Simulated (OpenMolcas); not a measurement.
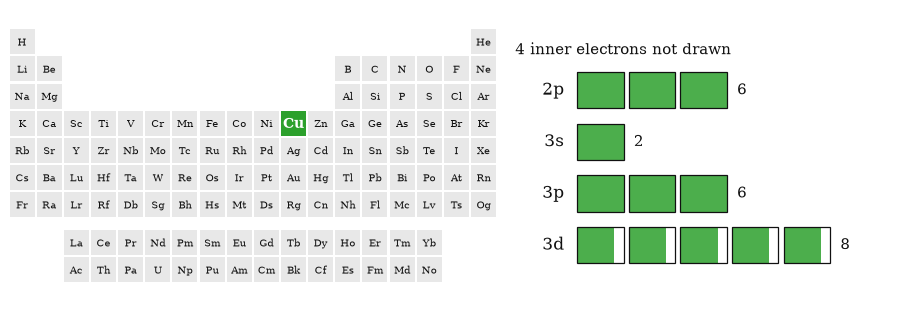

Figure 1. Left, the place of copper in the periodic table; right, the outer shells of the leading configuration of the lowest level: a box for each of the 2l + 1 orbitals, shaded by the share of the shell that is filled, with the electron count at the right.

## Cu³⁺: multiconfigurational calculation

- system: Cu³⁺, among 6 point charges of −2.2 e at 2.15 Å, tetragonal octahedron (D4h), axial distortion 0.98, whose field is part of the energies.
- method: state-averaged SS-CASPT2, IPEA shift 0.25, imaginary shift 0.1 hartree, closed shells 3s 3p correlated, active space 8 electrons in the shell 3d, basis ANO-RCC-VTZP, DKH2 scalar Hamiltonian, spin-orbit coupling by RASSI with atomic mean-field integrals (OpenMolcas)

## Input
```
&GATEWAY
Coord
1

Cu 0.0 0.0 0.0
Basis=ANO-RCC-VTZP
Group=XYZ
NoMove
AngMom=0.0 0.0 0.0
AMFI
XField
3 Angstrom 0
2.150000 0.000000 0.000000 -2.200000
0.000000 2.150000 0.000000 -2.200000
0.000000 0.000000 2.107000 -2.200000
&SEWARD
&RASSCF
FileOrb=start.orb
Symmetry=1
Spin=3
nActEl=8 0 0
Inactive=3 6
Ras2=5 0
CIRoot=10 10 1
SDav=10
CIMx=300
Iter=120 100
PrWF=0.3
OrbListing=Nothing
MaxOrb=0
>>> COPY $Project.JobIph JOB001
&RASSCF
FileOrb=start.orb
Symmetry=1
Spin=1
nActEl=8 0 0
Inactive=3 6
Ras2=5 0
CIRoot=15 15 1
SDav=15
CIMx=300
Iter=120 100
PrWF=0.3
OrbListing=Nothing
MaxOrb=0
>>> COPY $Project.JobIph JOB002
&RASSI
NrOfJobIphs=2 10 15
1 2 3 4 5 6 7 8 9 10
1 2 3 4 5 6 7 8 9 10 11 12 13 14 15
IphNames
JOB001
JOB002
EJob
SpinOrbit
DIPRint=1.0
SOCoupling=1000.0
Subsets=2
Property=9
'ANGMOM' 1 'ANGMOM' 2 'ANGMOM' 3 'MLTPL  1' 1 'MLTPL  1' 2 'MLTPL  1' 3
'AMFI' 1 'AMFI' 2 'AMFI' 3
SOProperty=3
'ANGMOM' 1 'ANGMOM' 2 'ANGMOM' 3
>>> COPY JOB001 $Project.JobIph
&CASPT2
Multistate=10 1 2 3 4 5 6 7 8 9 10
NoMult
Frozen=2 3
IPEA=0.25
Imaginary=0.1
MaxIter=60
WThr=0.0 0.3 0.05
PrWF=0.5
NoMix
>>> COPY JOB002 $Project.JobIph
&CASPT2
Multistate=15 1 2 3 4 5 6 7 8 9 10 11 12 13 14 15
NoMult
Frozen=2 3
IPEA=0.25
Imaginary=0.1
MaxIter=60
WThr=0.0 0.3 0.05
PrWF=0.5
NoMix
```

The file start.orb holds starting orbitals from an earlier step. A driver script formed the levels outside the program, from RASSI's spin-orbit matrix and the CASPT2 energies (for multi-state variants, the effective Hamiltonian), averaged over the components of each term or state. The log and the time are those of the CASPT2 step.

Hardware: 1 CPU thread, shared host.

Command:
```bash
OMP_NUM_THREADS=1 MOLCAS_MEM=1689 MOLCAS_PROJECT=a pymolcas a.inp > a.log  # once for each step of the input, in one work folder
```

## Log (extracts)
```
--- CASPT2 ---
Orbital specifications:
      -----------------------

      Symmetry species                           1   2
                                                ag  au
      Frozen orbitals                            2   3
      Inactive orbitals                          1   3
      Active orbitals                            5   0
      Secondary orbitals                        22  23
      Deleted orbitals                           0   0
      Number of basis functions                 30  29
Type of calculation                        SS-CASPT2
      Fock operator                              state-specific
      IPEA shift                                 0.25
      Real shift                                 0.00
      Imaginary shift                            0.10
      The input orbitals will be transformed to quasi-canonical
Reference energy:       -1660.8078226233
      E2 (Non-variational):      -0.6056858972
      Shift correction:          -0.0000614002
      E2 (Variational):          -0.6057472975
      Total energy:           -1661.4135699208
      Residual norm:              0.0000000401
      Reference weight:           0.95006
      Contributions to the CASPT2 correlation energy
      Active & Virtual Only:         -0.2525591431
      One Inactive Excited:          -0.2681153666
      Two Inactive Excited:          -0.0850113876
Reference energy:       -1660.8008537749
      E2 (Non-variational):      -0.6048972017
      Shift correction:          -0.0000611881
      E2 (Variational):          -0.6049583898
      Total energy:           -1661.4058121647
      Residual norm:              0.0000000454
      Reference weight:           0.95023
      Contributions to the CASPT2 correlation energy
      Active & Virtual Only:         -0.2520925208
      One Inactive Excited:          -0.2678155000
      Two Inactive Excited:          -0.0849891809
::    CASPT2 Root  1     Total energy:  -1661.41356992
::    CASPT2 Root  2     Total energy:  -1661.40581216
::    CASPT2 Root  3     Total energy:  -1661.40759256
::    CASPT2 Root  4     Total energy:  -1661.40759256
::    CASPT2 Root  5     Total energy:  -1661.40210255
::    CASPT2 Root  6     Total energy:  -1661.40073232
::    CASPT2 Root  7     Total energy:  -1661.40073233
::    CASPT2 Root  8     Total energy:  -1661.32314738
::    CASPT2 Root  9     Total energy:  -1661.32314739
::    CASPT2 Root 10     Total energy:  -1661.32031703
--- CASPT2 ---
Orbital specifications:
      -----------------------

      Symmetry species                           1   2
                                                ag  au
      Frozen orbitals                            2   3
      Inactive orbitals                          1   3
      Active orbitals                            5   0
      Secondary orbitals                        22  23
      Deleted orbitals                           0   0
      Number of basis functions                 30  29
Type of calculation                        SS-CASPT2
      Fock operator                              state-specific
      IPEA shift                                 0.25
      Real shift                                 0.00
      Imaginary shift                            0.10
      The input orbitals will be transformed to quasi-canonical
Reference energy:       -1660.7178797474
      E2 (Non-variational):      -0.6248521354
      Shift correction:          -0.0000670602
      E2 (Variational):          -0.6249191956
      Total energy:           -1661.3427989430
      Residual norm:              0.0000000228
      Reference weight:           0.94700
      Contributions to the CASPT2 correlation energy
      Active & Virtual Only:         -0.2621472591
      One Inactive Excited:          -0.2692830339
      Two Inactive Excited:          -0.0934218424
Reference energy:       -1660.7172067624
      E2 (Non-variational):      -0.6247082156
      Shift correction:          -0.0000669891
      E2 (Variational):          -0.6247752047
      Total energy:           -1661.3419819671
      Residual norm:              0.0000000237
      Reference weight:           0.94704
      Contributions to the CASPT2 correlation energy
      Active & Virtual Only:         -0.2620173086
      One Inactive Excited:          -0.2692904203
      Two Inactive Excited:          -0.0934004866
::    CASPT2 Root  1     Total energy:  -1661.34279894
::    CASPT2 Root  2     Total energy:  -1661.34198197
::    CASPT2 Root  3     Total energy:  -1661.33818221
::    CASPT2 Root  4     Total energy:  -1661.33774040
::    CASPT2 Root  5     Total energy:  -1661.33774039
::    CASPT2 Root  6     Total energy:  -1661.29379212
::    CASPT2 Root  7     Total energy:  -1661.28976952
::    CASPT2 Root  8     Total energy:  -1661.28976953
::    CASPT2 Root  9     Total energy:  -1661.28984862
::    CASPT2 Root 10     Total energy:  -1661.28543309
::    CASPT2 Root 11     Total energy:  -1661.28521539
::    CASPT2 Root 12     Total energy:  -1661.28791018
::    CASPT2 Root 13     Total energy:  -1661.28687223
::    CASPT2 Root 14     Total energy:  -1661.28687224
::    CASPT2 Root 15     Total energy:  -1661.13042674
```

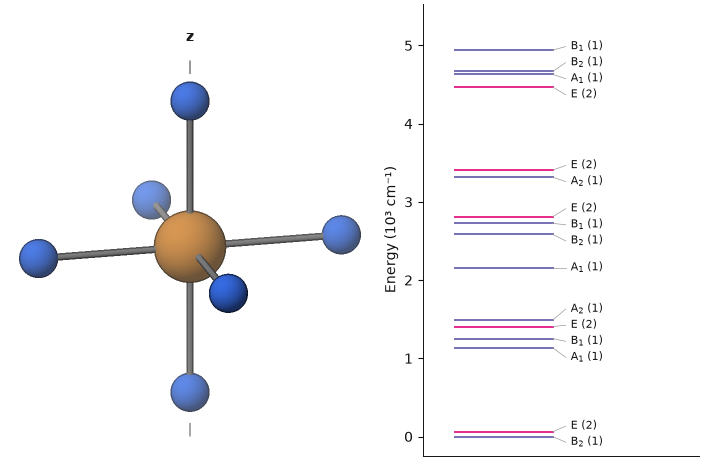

Figure 2. Cu³⁺ (3d⁸) among 6 point charges of −2.2 e at 2.15 Å, arranged as: tetragonal octahedron (D4h), axial distortion 0.98, with its levels. Labels give the representation in O, Td, D4 or D3 as the site allows (double group for half-integer spin) where it could be assigned and, in brackets, the degeneracy; spin-free states, where drawn, share the zero of the spin-orbit levels. The ground level is B₂, non-degenerate, 100 % from states of spin multiplicity 3. The next level lies at 60 cm⁻¹ (E).

## Results in brief

- outcome: converged
- energy of the lowest spin-free term: −1661.41357 hartree
- energy of the lowest spin-orbit level: −1661.41722 hartree
- CASPT2 correlation energy: −0.6057 hartree
- largest spread among components of a term: 0.0 cm⁻¹
- lowest reference weight: 0.942
- wall time: 2.6 s

## Notes

Limits: point charges lack covalency, field too small at true ligand charges.
